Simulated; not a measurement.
# What BaCeO3 (Pm-3m) distorts into, part 2 of 3

Which phase does BaCeO3 (Pm-3m) fall into along its unstable mode, and how much energy does it gain?

DFT PBEsol+U, scalar-relativistic, plane waves, PAW.

So far, highest frequency on the path or at a solved wavevector (cm⁻¹): step 2 (response at finite wavevector) 749. Also lowest frequency on the path (cm⁻¹): step 2 -173.

The database entry behind the starting cell is an old determination (1934), so it need not match the best structure at ambient conditions.

**4. The mode frozen in, largest atomic shift 0.45 Å**

The atoms are moved along the unstable eigenvector, the largest shift by 0.45 Å, with the cell fixed.

input.yaml

```yaml
crystal:
  lattice:
    - [4.4276656135, 4.4276656135, 0.0]
    - [4.4276656135, 0.0, 4.4276656135]
    - [4.4276656135, 0.0, -4.4276656135]
  atoms:
    - { symbol: Ba, position: [0.0, 0.0, 0.0] }
    - { symbol: Ba, position: [0.0, 0.5, 0.5] }
    - { symbol: Ce, position: [0.5, 0.25, 0.75] }
    - { symbol: Ce, position: [0.5, 0.75, 0.25] }
    - { symbol: O, position: [0.5718658723, 0.0, 0.0] }
    - { symbol: O, position: [0.4281341277, 0.5, 0.5] }
    - { symbol: O, position: [0.5718658723, -0.0718658723, 0.5] }
    - { symbol: O, position: [0.4281341277, 0.5718658723, 0.0] }
    - { symbol: O, position: [0.0, 0.4281341277, 0.0] }
    - { symbol: O, position: [0.0, 0.0718658723, 0.5] }
kpoints:
  mp_grid: { grid: [4, 4, 4] }
hamiltonian:
  xc: pbesol
  hubbard: { sites: [{ species: Ce, l: f, u_eff: 5.0 }] }
scf:
  occupations: { method: gaussian, width: 0.02 }
output:
  forces: true
  stress: true
  eigenvalues: true
```

On the command line:

```console
$ dft run input.yaml --threads 8 --pin off --max-ram 14336MiB --backend cpu --events-out ev --progress --plain --runs-dir out
```

Numbers of over 12 decimals in the logs are rounded to 6 here.

The log of the run:

```text
[...]
Crystal: 10 atoms, lattice volume = 173.602 Å³
Basis set: ecut = 420 eV, 3383 PW (Γ), exchange–correlation on 90×90×90 points (8 copies of the dense FFT grid, shifted against one another)
Bands: 50, of which v1, the nominal top of the filled ones, is band 40 counted from 1 (39 counted from 0)
Symmetry: 12 space group operations
[...]
k-points: 13 of 64
[...]
k-point 0: bands = [... 36 lower, 8.2420, 8.6007, 8.6860, 8.6860, 11.4268, 11.4525, 11.4525, 11.7394, ... 15 higher]
  k-point 1: bands = [... 36 lower, 8.1064, 8.4066, 8.4066, 8.4672, 11.5263, 11.5263, 11.5400, 11.7566, ... 15 higher]
  k-point 2: bands = [... 36 lower, 8.0939, 8.0939, 8.1650, 8.1650, 11.7109, 11.7109, 11.7109, 11.7109, ... 15 higher]
  k-point 12: bands = [... 36 lower, 8.3243, 8.3243, 8.5854, 8.5854, 11.6283, 11.6283, 11.6909, 11.6909, ... 15 higher]
Occupation matrices written to <dir>
[key lines of the parts left out:]
SCF converged after 14 iterations (11 of them on 50 bands)
Free energy (F): -28072.629431 eV
Fermi energy:    10.056442 eV
P = ⅓ Tr σ = -2.9953 GPa (-29.953 kbar)
```

The job ended after 3.9 s (8 threads of AMD EPYC 7R43, shared host; peak memory 0.95 GiB; 26 s of CPU time).

This step gave:

* pressure: -2.995 GPa
* gap on the k-mesh: 2.741 eV
* energy from the undistorted cell: -54.55 meV/atom

The energy, extrapolated to zero smearing, is -54.55 meV/atom against the undistorted cell.

The run ends at a pressure of -3.00 GPa, with forces up to 0.031 eV/Å.

**5. Energy along the mode, all amplitudes (two of the runs are shown above)**

An imaginary frequency means negative curvature, so the energy should fall and then rise again as anharmonic terms take over.

This step gave:

```yaml
depth_at_the_lowest_point_sampled: 54.55 meV/atom
largest_atomic_shift_at_that_point: 0.45 Å
```

Table of energy from the parent by largest atomic shift:

```csv
largest atomic shift (Å),energy from the parent (meV/atom)
0.000,0
0.040,-0.846
0.080,-3.34
0.140,-9.88
0.220,-22.5
0.320,-40.5
0.450,-54.5
0.600,-29.2
```

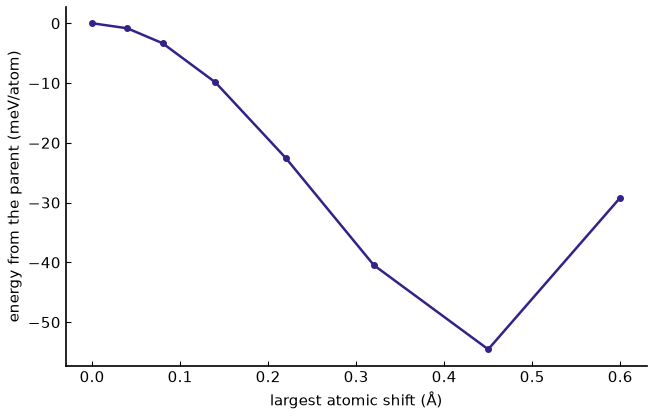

Energy from the parent, plotted against largest atomic shift.

Displacement at unit largest shift by atom:

```csv
atom,x (Å),y (Å),z (Å),size
Ba1,0.000,0.000,0.000,0.000
Ba2,0.000,0.000,0.000,0.000
Ce3,0.000,0.000,0.000,0.000
Ce4,0.000,0.000,0.000,0.000
O5,0.707,0.707,0.000,1.000
O6,-0.707,-0.707,0.000,1.000
O7,0.000,0.707,-0.707,1.000
O8,0.000,-0.707,0.707,1.000
O9,-0.707,0.000,-0.707,1.000
O10,0.707,0.000,0.707,1.000
```

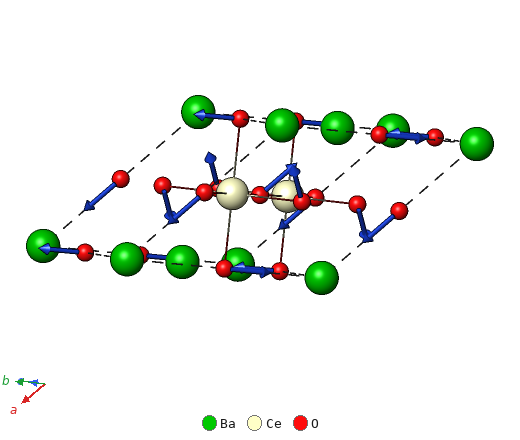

Displacement at unit largest shift as arrows, the longest 1.000 Å. Some periodic images of atoms are drawn too.

The lowest of the steps tried is at 0.45 Å, 54.5 meV/atom below the parent; the bottom of the well need not coincide with a step.

**6. Relaxation from the frozen mode**

Starting from the lowest point found, all atoms and the cell are let go, so that strain and other modes of the same symmetry can join in.

input.yaml: that of step 4 with these lines changed.

```diff
@@ -22,3 +22,3 @@
 scf:
-  occupations: { method: gaussian, width: 0.02 }
+  occupations: { method: fixed }
 output:
@@ -27 +27,6 @@
   eigenvalues: true
+relax:
+  adjacent_minimum: "off"
+  f_tol: 0.002
+  max_steps: 120
+  cell: { stress_tol: 0.03 }
```

The log of the run:

```text
[...]
Crystal: 10 atoms, lattice volume = 173.602 Å³
Basis set: ecut = 420 eV, 3383 PW (Γ), exchange–correlation on 90×90×90 points (8 copies of the dense FFT grid, shifted against one another)
Bands: 50, of which v1, the nominal top of the filled ones, is band 40 counted from 1 (39 counted from 0)
Symmetry: 12 space group operations
[...]
k-points: 13 of 64
[...]
SCF iter   1: F=—  HF=-28081.089263 eV  |F-HF|=—  |Δ(HF+E_count)|=         —  Δρ=1.45e-1  dr2=2.01e1  ethr=3.10e-3  ⟨swp⟩=9.3  Hψ=3542  notcnv=0  defer=92
[...]
SCF iter  10: F=-28072.629431 eV  HF=-28072.629431 eV  |F-HF|=4.75e-9  |Δ(HF+E_count)|=   3.01e-7  Δρ=2.35e-6  dr2=1.09e-8  ethr=1.25e-10  ⟨swp⟩=18.6  Hψ=5940  notcnv=0
SCF 1 converged in 10 iterations: F = -28072.629431 eV  dr2 = 1.09e-8
[...]
relax step   1: F+E_penalty+E_count = -28072.62943094 eV  Δ(F+E_penalty+E_count) = +0.000e0 eV  max|allowed force component| = 2.191e-2 eV/Å  Δτ_max = 0.0000 Å  P = -2.995 GPa  Ω = 173.602 Å³  (10 SCF iters, dr2 threshold 1.00e-7 eV, accepted)
Crystal: 10 atoms, lattice volume = 162.959 Å³
Basis set: ecut = 420 eV, 3203 PW (Γ), exchange–correlation on 90×90×90 points (8 copies of the dense FFT grid, shifted against one another)
[...]
SCF iter   7: F=-28072.622044 eV  HF=-28072.622044 eV  |F-HF|=1.65e-7  |Δ(HF+E_count)|=   3.27e-7  Δρ=1.48e-5  dr2=3.06e-7  ethr=1.25e-9  ⟨swp⟩=18.6  Hψ=6082  notcnv=0
SCF 2 converged in 7 iterations: F = -28072.622044 eV  dr2 = 3.06e-7
[...]
relax step   2: F+E_penalty+E_count = -28072.62204413 eV  Δ(F+E_penalty+E_count) = +7.387e-3 eV  max|allowed force component| = 8.425e-4 eV/Å  Δτ_max = 0.0482 Å  P = +4.540 GPa  Ω = 162.959 Å³  energy of the carried Pulay correction = +3.088e-2 eV  (7 SCF iters, dr2 threshold 1.00e-6 eV, rejected (line search))
Crystal: 10 atoms, lattice volume = 169.127 Å³
Basis set: ecut = 420 eV, 3311 PW (Γ), exchange–correlation on 90×90×90 points (8 copies of the dense FFT grid, shifted against one another)
[...]
SCF iter  10: F=-28072.694374 eV  HF=-28072.694374 eV  |F-HF|=1.82e-11  |Δ(HF+E_count)|=  7.28e-12  Δρ=1.27e-7  dr2=2.69e-11  ethr=1.00e-12  ⟨swp⟩=17.2  Hψ=4870  notcnv=0
SCF 3 converged in 10 iterations: F = -28072.694374 eV  dr2 = 2.69e-11
relax step   3: F+E_penalty+E_count = -28072.69437396 eV  Δ(F+E_penalty+E_count) = -6.494e-2 eV  max|allowed force component| = 7.076e-3 eV/Å  Δτ_max = 0.0228 Å  P = -0.109 GPa  Ω = 169.127 Å³  energy of the carried Pulay correction = +1.275e-2 eV  (10 SCF iters, accepted)
[...]
relax step   4: F+E_penalty+E_count = -28072.69513914 eV  Δ(F+E_penalty+E_count) = -7.652e-4 eV  max|allowed force component| = 2.802e-3 eV/Å  Δτ_max = 0.0023 Å  P = +0.035 GPa  Ω = 168.913 Å³  energy of the carried Pulay correction = +1.337e-2 eV  (6 SCF iters, dr2 threshold 2.95e-8 eV, accepted)
[...]
relax step   5: F+E_penalty+E_count = -28072.69513146 eV  Δ(F+E_penalty+E_count) = +7.676e-6 eV  max|allowed force component| = 1.240e-3 eV/Å  Δτ_max = 0.0007 Å  P = +0.017 GPa  Ω = 168.921 Å³  energy of the carried Pulay correction = +1.334e-2 eV  (6 SCF iters, dr2 threshold 4.49e-9 eV, accepted)
[...]
relax step   6: F+E_penalty+E_count = -28072.68364932 eV  Δ(F+E_penalty+E_count) = +1.148e-2 eV  max|allowed force component| = 1.392e-3 eV/Å  Δτ_max = 0.0000 Å  P = -0.097 GPa  Ω = 168.921 Å³  stress off target by 1.36e-1 GPa  SCF on the basis re-selected at this cell (its energy is not comparable with the rows above)  (6 SCF iters)
[...]
relax step   7: F+E_penalty+E_count = -28072.68415953 eV  Δ(F+E_penalty+E_count) = -5.102e-4 eV  max|allowed force component| = 7.256e-5 eV/Å  Δτ_max = 0.0011 Å  P = -0.002 GPa  Ω = 168.771 Å³  energy of the carried Pulay correction = +4.414e-4 eV  (5 SCF iters, dr2 threshold 4.62e-8 eV, accepted)
[...]
SCF iter   6: F=-28072.683534 eV  HF=-28072.683534 eV  |F-HF|=1.46e-11  |Δ(HF+E_count)|=  7.64e-11  Δρ=3.56e-8  dr2=2.09e-12  ethr=1.00e-12  ⟨swp⟩=10.9  Hψ=3243  notcnv=0
SCF 8 converged in 6 iterations: F = -28072.683534 eV  dr2 = 2.09e-12
relax step   8: F+E_penalty+E_count = -28072.68353382 eV  Δ(F+E_penalty+E_count) = +6.257e-4 eV  max|allowed force component| = 7.102e-5 eV/Å  Δτ_max = 0.0000 Å  P = -0.005 GPa  Ω = 168.771 Å³  stress off target by 8.25e-3 GPa  SCF on the basis re-selected at this cell (its energy is not comparable with the rows above)  (6 SCF iters)
[...]
SCF converged after 6 iterations
Free energy (F): -28072.683534 eV
[...]
Internal energy: -28072.683534 eV  (E = F + TS)
E sigma→0 (E₀):  -28072.683534 eV
Fermi energy:    9.108532 eV
[...]
--- Forces (eV/Å), atoms counted from 1 ---
  atom   1  Ba     0.00000000     0.00000000     0.00000000
  atom   2  Ba     0.00000000    -0.00000000     0.00000000
  atom   3  Ce     0.00000000     0.00000000     0.00000000
  atom   4  Ce     0.00000000    -0.00000000    -0.00000000
  atom   5  O      0.00007102     0.00007102    -0.00000000
  atom   6  O     -0.00007102    -0.00007102     0.00000000
  atom   7  O      0.00000000     0.00007102    -0.00007102
  atom   8  O     -0.00000000    -0.00007102     0.00007102
  atom   9  O     -0.00007102     0.00000000    -0.00007102
  atom  10  O      0.00007102    -0.00000000     0.00007102
  max |Σ_I F_I| component: 3.47e-18 eV/Å
--- Stress (GPa, compression-positive) ---
       -0.004511       0.001869       0.001869
        0.001869      -0.004511      -0.001869
        0.001869      -0.001869      -0.004511
  P = ⅓ Tr σ = -0.0045 GPa (-0.045 kbar)
--- Band table (eV; the first three rows and the last of 13) ---
  k-point 0: bands = [... 36 lower, 8.5378, 8.9711, 9.1085, 9.1085, 11.8774, 11.9186, 11.9186, 12.2034, ... 6 higher]
  k-point 1: bands = [... 36 lower, 8.4189, 8.8025, 8.8025, 8.8290, 11.9921, 11.9921, 12.0046, 12.2206, ... 6 higher]
  k-point 2: bands = [... 36 lower, 8.4278, 8.4278, 8.5040, 8.5040, 12.1777, 12.1777, 12.1777, 12.1777, ... 6 higher]
  k-point 12: bands = [... 36 lower, 8.6682, 8.6682, 8.9754, 8.9754, 12.0981, 12.0981, 12.1607, 12.1607, ... 6 higher]
Occupation matrices written to <dir>
--- Relaxed structure (6 steps of the walk, 5 accepted, 2 SCFs on fresh bases) ---
  F+E_penalty+E_count = -28072.68353382 eV   max|allowed force component| = 7.102e-5 eV/Å   (the final SCF, on the basis selected at the relaxed cell)
  cell:  # Å, volume = 168.7707 Å³
    - [4.410214, 4.410214, 0.0]
    - [4.410214, 0.0, 4.410214]
    - [4.362459, 0.047755, -4.362459]
  atoms:
    - { symbol: Ba, position: [-1.4692195849385199e-19, 0, 1.1753756679508155e-19] }
    - { symbol: Ba, position: [-2.0328790734103208e-19, 0.5, 0.500000] }
    - { symbol: Ce, position: [0.500000, 0.250000, 0.75] }
    - { symbol: Ce, position: [0.5, 0.750000, 0.250000] }
    - { symbol: O, position: [0.576163, -1.9665445869849496e-19, 2.010076090371462e-19] }
    - { symbol: O, position: [0.423837, 0.500000, 0.500000] }
    - { symbol: O, position: [0.576163, -0.076163, 0.500000] }
    - { symbol: O, position: [0.423837, 0.576163, 1.6653345369377348e-16] }
    - { symbol: O, position: [0.0, 0.423837, 0.0] }
    - { symbol: O, position: [0.0, 0.076163, 0.500000] }
```

Run time: 12 s. Hardware: 8 threads; peak memory 0.97 GiB; 80 s of CPU time.

The steps of the relaxation:

```csv
step,energy less that of the first step (eV),largest force component (eV/Å),pressure (GPa),volume (Å³)
1,0.0000,0.0219,-3.00,173.60
2,0.0074,0.0008,4.54,162.96
3,-0.0649,0.0071,-0.11,169.13
4,-0.0657,0.0028,0.03,168.91
5,-0.0657,0.0012,0.02,168.92
6*,-0.0542,0.0014,-0.10,168.92
7,-0.0547,0.0001,0.00,168.77
8*,-0.0541,0.0001,0.00,168.77
```

Relaxation steps marked * repeat the geometry before them on a plane-wave basis chosen anew for their cell, so energy and pressure can jump there. Relaxation step 2 was tried and not accepted.

Forces are held to the 12 operations that the run works with; a distortion that breaks them can't arise in this run.

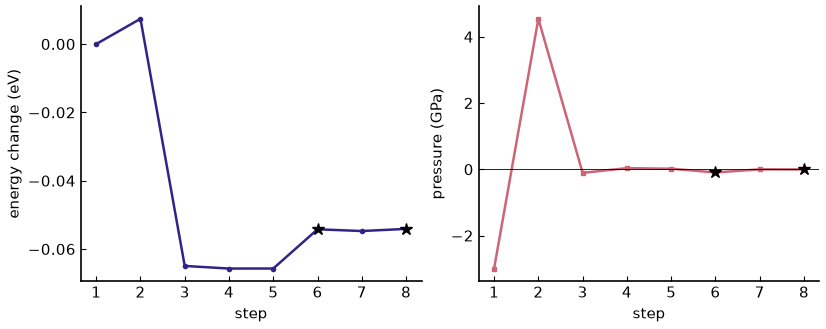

Energy and pressure along the relaxation. Stars mark steps on a basis chosen anew.

```csv
"conventional cell, symmetrised",before,after,change
a (Å),6.262,6.237,-0.4 %
b (Å),6.262,6.237,-0.4 %
c (Å),15.338,15.029,-2.0 %
volume (Å³/atom),17.36,16.88,-2.8 %
```

The atoms that moved most (Å, as changes of fractional coordinates times the final cell):

```csv
atom,dx,dy,dz,length
O9,-0.019,0.000,-0.019,0.027
O7,0.000,0.019,-0.019,0.027
O10,0.019,0.000,0.019,0.027
O8,0.000,-0.019,0.019,0.027
O5,0.019,0.019,0.000,0.027
O6,-0.019,-0.019,0.000,0.027
```

Numbers from this step:

- pressure: -0.004511 GPa
- gap on the k-mesh: 2.769 eV
- volume per atom: 16.88 Å³

The distorted start has space group R-3c; the relaxation ends in R-3c.

**7. The new phase in its own primitive cell**

The relaxed structure is symmetrised, reduced to its primitive cell and relaxed tightly, as its phonons need.

input.yaml

```yaml
crystal:
  lattice:
    - [3.1184923777, 1.8004624137, 5.0097622593]
    - [-3.1184923777, 1.8004624137, 5.0097622593]
    - [0.0, -3.6009248274, 5.0097622593]
  atoms:
    - { symbol: Ba, position: [0.75, 0.75, 0.75] }
    - { symbol: Ba, position: [0.25, 0.25, 0.25] }
    - { symbol: Ce, position: [0.5, 0.5, 0.5] }
    - { symbol: Ce, position: [0.0, 0.0, 0.0] }
    - { symbol: O, position: [0.3261630581, 0.75, 0.1738369419] }
    - { symbol: O, position: [0.6738369419, 0.25, 0.8261630581] }
    - { symbol: O, position: [0.25, 0.8261630581, 0.6738369419] }
    - { symbol: O, position: [0.75, 0.1738369419, 0.3261630581] }
    - { symbol: O, position: [0.1738369419, 0.3261630581, 0.75] }
    - { symbol: O, position: [0.8261630581, 0.6738369419, 0.25] }
kpoints:
  mp_grid: { grid: [6, 6, 6] }
hamiltonian:
  xc: pbesol
  hubbard: { sites: [{ species: Ce, l: f, u_eff: 5.0 }] }
scf:
  occupations: { method: fixed }
output:
  forces: true
  stress: true
  eigenvalues: true
relax:
  adjacent_minimum: "off"
  f_tol: 0.001
  max_steps: 60
  cell: { stress_tol: 0.01 }
```

The log of the run:

```text
[...]
Crystal: 10 atoms, lattice volume = 168.771 Å³
Basis set: ecut = 420 eV, 3299 PW (Γ), exchange–correlation on 90×90×90 points (8 copies of the dense FFT grid, shifted against one another)
Bands: 50, of which v1, the nominal top of the filled ones, is band 40 counted from 1 (39 counted from 0)
Symmetry: 12 space group operations
[...]
k-points: 32 of 216
[...]
- { symbol: Ce, position: [0.500000, 0.500000, 0.500000] }
    - { symbol: Ce, position: [0.0, 0.0, 0.0] }
    - { symbol: O, position: [0.326163, 0.750000, 0.173837] }
    - { symbol: O, position: [0.673837, 0.250000, 0.8261630581] }
    - { symbol: O, position: [0.250000, 0.826163, 0.6738369419] }
    - { symbol: O, position: [0.75, 0.173837, 0.3261630581] }
    - { symbol: O, position: [0.173837, 0.326163, 0.75] }
    - { symbol: O, position: [0.826163, 0.673837, 0.25] }
[key lines of the parts left out:]
SCF converged after 6 iterations
Free energy (F): -28072.683723 eV
Fermi energy:    9.108513 eV
P = ⅓ Tr σ = -0.0049 GPa (-0.049 kbar)
```

It took 6.8 s on 8 threads; peak memory 1.1 GiB.

Little changed from the start: no atom moved by 0.005 Å and no cell edge by 0.1 %.

This step gave:

```
pressure           : -0.004884 GPa
direct gap on mesh : 2.769 eV
```

The largest force component left is 0.047 meV/Å and the pressure is -0.005 GPa, within the tolerances set. The cell now holds 16.88 Å³/atom.

[end of part 2 of 3]

[Logs are printed without paths, hosts, clocks, repeated set-up lines and the standing remarks that a program may print on its own settings, such as how far it seeks lower states.]

[Hosts, paths, dates, database ids (printed as entryN), source tags and the programs' standing remarks are cut or masked in the printed files.]
